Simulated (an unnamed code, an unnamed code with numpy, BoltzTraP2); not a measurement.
# What limits the mobility in ZnS

Wanted: Fröhlich constants, polaron energies and a first estimate of mobilities in ZnS.

Method: DFT PBEsol, scalar-relativistic, plane waves, PAW, in the unnamed code.

The experiments to compare with:

“Electronic, vibrational, and thermodynamic properties of ZnS (zincblende and rocksalt structure)” (2009, arxiv:0911.5022) quotes from earlier work for ZnS, zincblende (literature value, sample not described, 19 K): band gap (direct gap E0 at Gamma) 3.85 eV [literature value at 19 K; includes electron-phonon renormalization, which the paper puts …].

Report form: the programs' logs are mostly left out.

The database entry behind the starting cell differs from later determinations by our own check (about 0.1 % short), so it need not match the best structure at ambient conditions.

### Step 1. Starting point

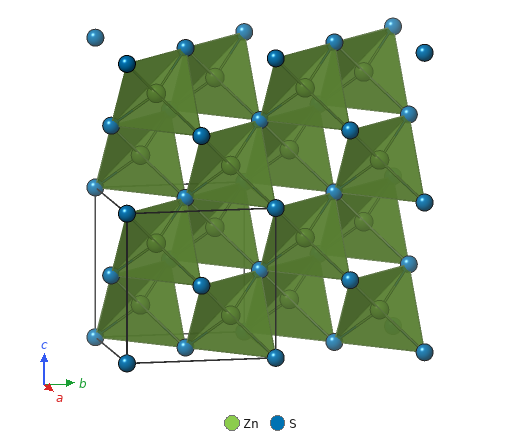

The starting structure, seen slightly off an axis (zinc green, sulfur blue). 1×2×2 cells are drawn. This picture shows the conventional cell, with its axes. Bonds to atoms that aren't drawn are left out. Some periodic images of atoms are drawn too.

### Step 2. The cell as tabulated

The cell keeps its given size, so that the results do not carry the functional's error in volume. Symmetry or small forces leave the ions in place.

Contents of input.yaml:

```yaml
crystal:
  lattice:
    - [0.0, 2.702, 2.702]
    - [2.702, 0.0, 2.702]
    - [2.702, 2.702, 0.0]
  atoms:
    - { symbol: Zn, position: [0.75, 0.75, 0.75] }
    - { symbol: S, position: [0.0, 0.0, 0.0] }
kpoints:
  mp_grid: { grid: [10, 10, 10] }
hamiltonian:
  xc: pbesol
scf:
  occupations: { method: gaussian, width: 0.02 }
output:
  forces: true
  stress: true
  eigenvalues: true
  populations: true
```

Started as:

```
> dft run input.yaml --threads 4 --pin off --max-ram 9216MiB --backend cpu --events-out ev --progress --plain --runs-dir out
```

It took 0.93 s on 4 threads of Intel Xeon Platinum 8375C at 2.90GHz (Ice Lake), shared host; peak memory 0.39 GiB; 2.9 s of CPU time.

This step gave:

* free energy: -4167.4340 eV
* pressure: -1.973 GPa
* energy per atom: -2083.7170 eV
* volume per atom: 19.73 Å³
* VBM k: 0, 0, 0
* CBM k: 0, 0, 0
* gap on the ground-state mesh: 1.972 eV
* direct gap on the ground-state mesh: 1.972 eV

At this level the gap is 1.97 eV on the k-mesh of the self-consistent run, which can miss the band edges.

### Step 3. Curvature at the band edges

Central differences along 13 directions give the curvature at each extremum. Two step lengths are used, which the caption names.

input.yaml, the sections that differ from step 2:

```yaml
scf:
  occupations: { method: gaussian, width: 0.01 }
  n_extra_bands: 8
output:
  eigenvalues: true
  eigenstates:
    kpoints:
      - [0.0, 0.0, 0.0]
      - [0.0, 0.003440293, 0.003440293]
      - [0.003440293, 0.0, 0.003440293]
      - [0.003440293, 0.003440293, 0.0]
      - [0.002432655, 0.002432655, 0.004865309]
      - [-0.002432655, 0.002432655, 0.0]
      - [0.002432655, 0.004865309, 0.002432655]
      - [-0.002432655, 0.0, 0.002432655]
      [... 98 more points cut here ...]
checkpoint:
  read: start.run
  write: ck
  compress: false
  write_wavefunctions: false
  write_every: 100000
# crystal, kpoints, hamiltonian: as in step 2
```

Elapsed: 1.6 s, on 4 threads; peak memory 0.38 GiB; 5.3 s of CPU time.

Numbers from this step:

* gap: 1.972 eV
* least direct gap at the extrema: 1.972 eV

Principal masses from central differences at 0.008 and 0.03 1/Å; none where several bands meet, where no mass tensor could be fitted or where the gap at the point is too small for a parabola. Band extrema:

| band | point | k1 | k2 | k3 | valleys in the zone | degeneracy | E - E_VBM (eV) | direct gap there (eV) | m1 (m_e) | m2 (m_e) | m3 (m_e) | DOS mass of one valley (m_e) | conductivity mass (m_e) | non-parabolicity (1/eV) |
| --- | --- | --- | --- | --- | --- | --- | --- | --- | --- | --- | --- | --- | --- | --- |
| conduction | Γ | 0 | 0 | 0 | 1 | 1 | 1.972 | 1.972 | 0.162 | 0.162 | 0.162 | 0.162 | 0.162 | - |
| valence | Γ | 0 | 0 | 0 | 1 | 3 | 0 | 1.972 | - | - | - | - | - | - |

The refined gap is 1.972 eV, within a few meV of the value on the ground-state mesh. The valence top is threefold here, which spin–orbit coupling would split.

### Step 4. Deformation potentials

Levels of different cells share no zero. Differences between bands need none; single edges are taken against the potential at the nuclei.

This step: DFT PBEsol, scalar-relativistic, plane waves, PAW (unnamed code with numpy post-processing).

Numbers from this step:

```
bulk modulus                            : 70.1 GPa
conduction volume potential             : -7.292 eV, from the electrostatic potential at the nuclei
valence volume potential                : -3.048 eV, from the electrostatic potential at the nuclei
C11                                     : 98.9 GPa
C12                                     : 55.7 GPa
C44                                     : 47.8 GPa
shear deformation potential b           : -1.187 eV (Bir-Pikus, valence band at Γ)
shear deformation potential d           : -2.999 eV (Bir-Pikus, valence band at Γ)
effective acoustic potentials           : 7.29, 5.32 eV, electrons and holes, as the scattering model takes them: the volume part, with a shear part where a uniaxial potential or b and d were obtained; below cubic symmetry the r.m.s. over the strain directions that were run, each counted once
volume deformation potential of the gap : -4.244 eV, dE_gap/dlnV
pressure coefficient of the gap         : 60.5 meV/GPa
```

Central differences at +-0.005; hydro per unit volume strain; trig: xy = yz = xz; mean over a degenerate set; potential at the nuclei: smooth potential under a Gaussian of 0.2 Å, mean over atoms; neither reference gives absolute potentials. Deformation, by row:

| strain | band | point | kx (Å⁻¹) | ky (Å⁻¹) | kz (Å⁻¹) | dE/d(strain), from the electrostatic potential at the nuclei (eV) | the same from the deepest semicore band (eV) | lowest branch less the mean (eV) | highest branch less the mean (eV) |
| --- | --- | --- | --- | --- | --- | --- | --- | --- | --- |
| hydro | conduction | Γ | 0 | 0 | 0 | -7.292 | - | - | - |
| hydro | valence | Γ | 0 | 0 | 0 | -3.048 | - | 0 | 0 |
| zz | conduction | Γ | 0 | 0 | 0 | -7.298 | - | - | - |
| zz | valence | Γ | 0 | 0 | 0 | -3.054 | - | -2.375 | 1.187 |
| trig | conduction | Γ | 0 | 0 | 0 | -0.033 | - | - | - |
| trig | valence | Γ | 0 | 0 | 0 | 0.002 | - | -10.39 | 5.194 |

One per cent more volume, by uniform scaling, moves the gap of 1.97 eV by -42 meV.

### Step 5. Zone-centre phonons and dielectric response

The response to fields and displacements at Γ gives ε∞, the Born charges and the optical modes.

This step: DFT PBEsol, scalar-relativistic, plane waves, PAW (unnamed code).

input.yaml, the sections that differ from step 3:

```yaml
scf:
  occupations: { method: fixed }
output:
  eigenvalues: true
phonons:
  method: dfpt
  dielectric: true
  rigid_motions: translations
# crystal, kpoints, hamiltonian: as in step 3
# checkpoint: removed
```

The job ended after 15 s (4 threads; peak memory 0.7 GiB; 53 s of CPU time).

This step gave:

```
Γ frequencies : 0, 0, 0, 265.9, 265.9, 265.9 cm⁻¹ (negative: imaginary), no LO-TO term
point group   : -43m
```

ε∞:

```
6.11 0.00 0.00
0.00 6.11 0.00
0.00 0.00 6.11
```

ε₀ (ions relaxed, fixed cell):

```
9.33 0.00 0.00
0.00 9.33 0.00
0.00 0.00 9.33
```

Born charge (rows field, columns displacement) (e), principal values of the symmetric part by kind of site:

| atom | atoms with these values | low | middle | high | mean |
| --- | --- | --- | --- | --- | --- |
| Zn1 | 1 | 1.98 | 1.98 | 1.98 | 1.98 |
| S2 | 1 | -1.98 | -1.98 | -1.98 | -1.98 |

In full for S2:

```
-1.98  0.00  0.00
 0.00 -1.98  0.00
 0.00  0.00 -1.98
```

Transverse modes. Infrared lines, with heights relative to the strongest:

| position (cm⁻¹) | label | IR intensity ((D/A)^2/amu), degenerate modes summed, relative |
| --- | --- | --- |
| 266 | T2 | 100 |

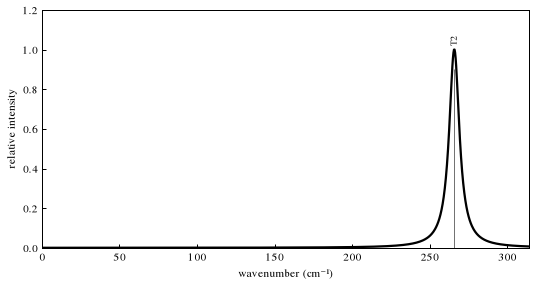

The infrared spectrum, broadened with Lorentzians of width 8 cm⁻¹; bars mark the lines.

No LO-TO term; unit eigenvectors of the mass-weighted matrix. Modes at Γ, with each element's share of the kinetic energy:

| mode | frequency (cm⁻¹) | symmetry | Zn % | S % |
| --- | --- | --- | --- | --- |
| 1 | 0.0 | T2 | 67 | 33 |
| 2 | 0.0 | T2 | 67 | 33 |
| 3 | 0.0 | T2 | 67 | 33 |
| 4 | 265.9 | T2 | 33 | 67 |
| 5 | 265.9 | T2 | 33 | 67 |
| 6 | 265.9 | T2 | 33 | 67 |

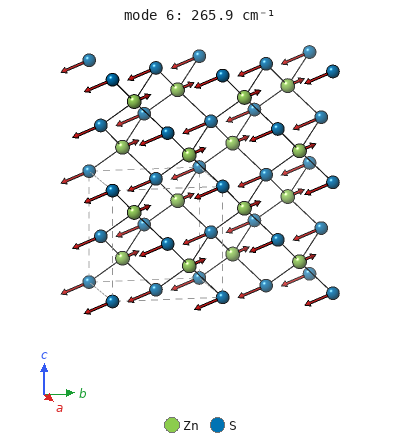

Displacement patterns of mode 6 at Γ; arrows are exaggerated. Bonds to atoms that aren't drawn are left out. 1×2×2 conventional cells are drawn. Some periodic images of atoms are drawn too.

The ions raise the dielectric constant from 6.11 to 9.33, as means over the axes. At Γ itself the modes leave out the LO-TO term; with it the longitudinal polar modes lie above their transverse partners.

### Step 6. Models fed with these numbers

The masses and dielectric data now enter closed formulas: Feynman's polaron for polar coupling, and, with the potentials and the stiffness, relaxation times for acoustic, polar and impurity scattering.

This step: DFT PBEsol, scalar-relativistic, plane waves, PAW (unnamed code with numpy post-processing).

This step gave:

```
electron hydrogenic level          : 25.2 meV, effective-mass donor or acceptor, conductivity mass and static constant
electron bohr radius               : 30.6 Å
Fröhlich estimate of the gap shift : -59.6 meV, zero-point, weak-coupling estimate
```

Parabolic valleys; elastic rates added, polar scattering with in-scattering (Rode's ladder). Electrons at 300 K, model:

| n = N_ionised (cm^-3) | mobility (cm²/Vs) | \|S\| (uV/K) | conductivity (S/cm) | power factor (uW/cm K²) |
| --- | --- | --- | --- | --- |
| 1.00e15 | 709 | 811 | 0.114 | 0.0747 |
| 1.00e16 | 676 | 616 | 1.08 | 0.41 |
| 1.00e17 | 558 | 430 | 8.94 | 1.65 |
| 1.00e18 | 393 | 257 | 62.9 | 4.16 |
| 1.00e19 | 320 | 109 | 512 | 6.09 |
| 1.00e20 | 279 | 30 | 4470 | 3.97 |

Parabolic valleys; elastic rates added, polar scattering with in-scattering (Rode's ladder). Holes at 300 K, model:

| n = N_ionised (cm^-3) | mobility (cm²/Vs) | \|S\| (uV/K) | conductivity (S/cm) | power factor (uW/cm K²) |
| --- | --- | --- | --- | --- |
| 1.00e15 | 54.1 | 1144 | 0.00866 | 0.0113 |
| 1.00e16 | 53.5 | 946 | 0.0857 | 0.0768 |
| 1.00e17 | 50.5 | 752 | 0.809 | 0.457 |
| 1.00e18 | 41.1 | 567 | 6.58 | 2.11 |
| 1.00e19 | 30 | 385 | 48.1 | 7.12 |
| 1.00e20 | 26.8 | 193 | 429 | 16 |

Isotropic Froehlich model, one effective LO mode; binding, v, w, mass and radius near 0 K, while the mobility takes v and w at 300 K. Polarons, by row:

| carrier | Froehlich alpha | alpha hw (meV) | Feynman binding energy (meV) | v | w | model mass v²/w² (band masses) | radius (Å) | Hellwarth mobility at 300 K (cm²/Vs) |
| --- | --- | --- | --- | --- | --- | --- | --- | --- |
| electron | 0.415 | 16.9 | 17.1 | 2.99 | 2.89 | 1.07 | 95.7 | 521 |
| hole | 1.05 | 42.7 | 43.5 | 3.06 | 2.81 | 1.19 | 23.6 | 39.6 |

300 K, model. Mobility against carriers; values in cm²/Vs:

| carriers (cm^-3) | electron, mobility | hole, mobility |
| --- | --- | --- |
| 1.0e15 | 709 | 54.1 |
| 1.0e16 | 676 | 53.5 |
| 1.0e17 | 558 | 50.5 |
| 1.0e18 | 393 | 41.1 |
| 1.0e19 | 320 | 30 |
| 1.0e20 | 279 | 26.8 |

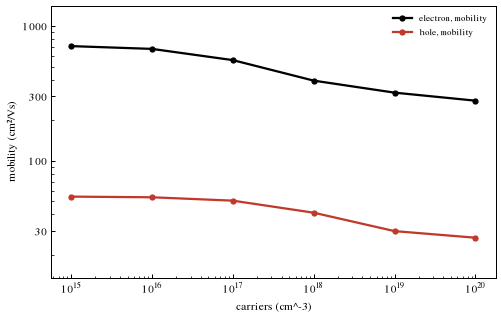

Mobility, plotted against carriers.

Models at n = N_ionised = 1e16 cm^-3; no intervalley or optical deformation scattering. Table of electron mobility by temperature; values in cm²/Vs:

| temperature (K) | Hellwarth polaron | acoustic | polar optical | impurity | total |
| --- | --- | --- | --- | --- | --- |
| 100 | 6080 | 67400 | 27300 | 16300 | 6720 |
| 150 | 1720 | 36800 | 4970 | 25300 | 3010 |
| 200 | 943 | 23900 | 1980 | 35000 | 1530 |
| 300 | 521 | 13000 | 761 | 56200 | 676 |
| 400 | 384 | 8470 | 478 | 79500 | 439 |
| 500 | 316 | 6060 | 367 | 1.0e5 | 339 |
| 700 | 246 | 3660 | 275 | 1.6e5 | 251 |

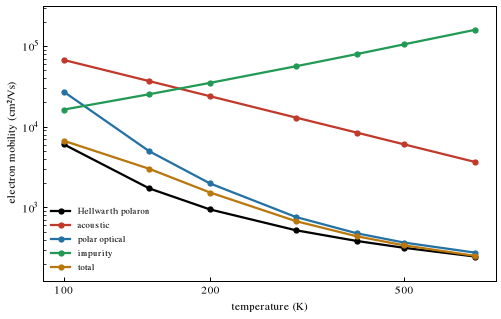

Electron mobility against temperature.

Models at n = N_ionised = 1e16 cm^-3; no intervalley or optical deformation scattering. Table of hole mobility by temperature; values in cm²/Vs:

| temperature (K) | Hellwarth polaron | acoustic | polar optical | impurity | total |
| --- | --- | --- | --- | --- | --- |
| 100 | 458 | 1730 | 2370 | 6280 | 691 |
| 150 | 130 | 943 | 431 | 10200 | 257 |
| 200 | 71.1 | 613 | 171 | 14500 | 125 |
| 300 | 39.6 | 333 | 65.7 | 24100 | 53.5 |
| 400 | 29.4 | 217 | 41.3 | 34700 | 34.1 |
| 500 | 24.4 | 155 | 31.7 | 46300 | 25.8 |
| 700 | 19.3 | 93.6 | 23.7 | 71500 | 18.3 |

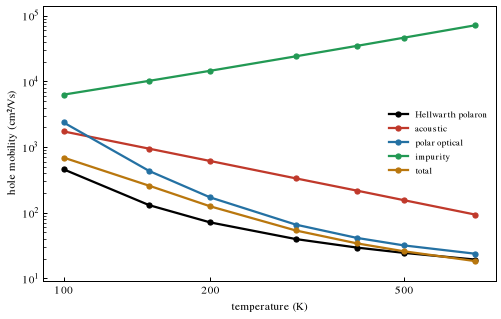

Hole mobility, plotted against temperature.

Formulas: α = (e²/4πε₀ħ)(1/ε∞ − 1/ε₀)√(m/2ħω) with the density-of-states mass of one valley; Feynman's variational v and w at temperature (Ōsaka), with Hellwarth's mobility on the conductivity mass; acoustic rate ∝ D² kT g(E)/C; Brooks–Herring impurities; elastic rates added at each energy, and the polar term solved with its in-scattering on Rode's ladder of energies E ± ħω; hydrogenic level 13.6 eV · m/ε₀² on the conductivity mass. The relaxation-time rows were computed again from the same inputs, since a first pass had left out the in-scattering and read low.

The models took:

| Item | Value |
| --- | --- |
| masses from | DFT PBEsol, scalar-relativistic, plane waves, PAW  |
| coupling from | DFT PBEsol, scalar-relativistic, plane waves, PAW  |
| ε∞ | 6.109  |
| ε static | 9.334  |
| LO energy | 40.76 meV, effective (Hellwarth-Biaggio B) |
| longitudinal modulus | 119.8 GPa |
| potential reference | electrostatic potential at the nuclei  |
| electron DOS mass | 0.162 m_e, one valley and band |
| electron conductivity mass | 0.162 m_e |
| electron valleys or bands | 1  |
| electron deformation potential | 7.29 eV (0.5 at least) |
| hole DOS mass | 1.03 m_e, one valley and band |
| hole conductivity mass | 0.742 m_e |
| hole valleys or bands | 3  |
| hole deformation potential | 5.32 eV (0.5 at least) |

### Step 7. Summary of results

- electron polaron: α = 0.415, binding 17.1 meV, Hellwarth mobility (polar modes) 521 cm²/Vs at 300 K
- hole polaron: α = 1.05, binding 43.5 meV, Hellwarth mobility (polar modes) 39.6 cm²/Vs at 300 K
- electron mobility, model, 300 K, 1e17 cm⁻³: 558 cm²/Vs
- hole mobility, model, 300 K, 1e17 cm⁻³: 50.5 cm²/Vs
- electron hydrogenic level: 25.2 meV, effective-mass donor or acceptor, conductivity mass and static constant
- electron bohr radius: 30.6 Å
- Fröhlich estimate of the gap shift: -59.6 meV, zero-point, weak-coupling estimate

**Reading.** The relaxation-time mobilities include in-scattering, computed again from the inputs after a first pass without it. The electron couples weakly to the polar modes (α under 1), and a band picture holds. The hole couples with intermediate strength, and forms a large polaron of raised mass. The continuum model cannot tell whether a carrier traps itself on a few atoms, as holes do in many halides and oxides. Two models stand side by side: the polaron model dresses the carrier and counts polar modes alone, while the relaxation-time model keeps the bare mass and adds acoustic and impurity scattering, so their mobilities need not agree. Hellwarth's formula also reads low where kT is well under the phonon energy, by about 3kT/2ħω. For electrons at 300 K and 1e16 cm⁻³ the polar optical scattering limits the model's mobility. For holes at 300 K and 1e16 cm⁻³ the polar optical scattering limits the model's mobility. These are closed-form models on parabolic, isotropic bands, good for trends. They leave out intervalley, optical deformation and piezoelectric scattering, so where polar coupling is weak the mobilities can be several times too high, for holes up to ten times. Semilocal functionals usually give gaps that are too small, and light masses that are too light along with them. The cell is held at the given size, where this functional leaves a pressure of -2.0 GPa; gaps, masses and elastic constants belong to that cell. Without spin–orbit coupling the valence top is threefold; the coupling would split off one band and change the heavy-hole masses.

Comparison with the measured values:

| quantity | measured | PBEsol |
| --- | --- | --- |
| band gap (direct gap) (eV) | 3.85 | 1.97 (-1.88 eV) |

Measured values from arxiv:0911.5022 (2009).

**Verdict.** The band gap is off by -1.88 eV: a clear miss. Local and semilocal functionals usually give gaps below the measured ones. Zero-point and thermal motion shift the measured gap.

[Launcher and loader lines and one remark on files are left out of these logs.]

[Logs are printed without paths, hosts, clocks, repeated set-up lines and the standing remarks that a program may print on its own settings, such as how far it seeks lower states.]

[Hosts, paths, dates, database ids (printed as entryN), source tags and the programs' standing remarks are cut or masked in the printed files.]
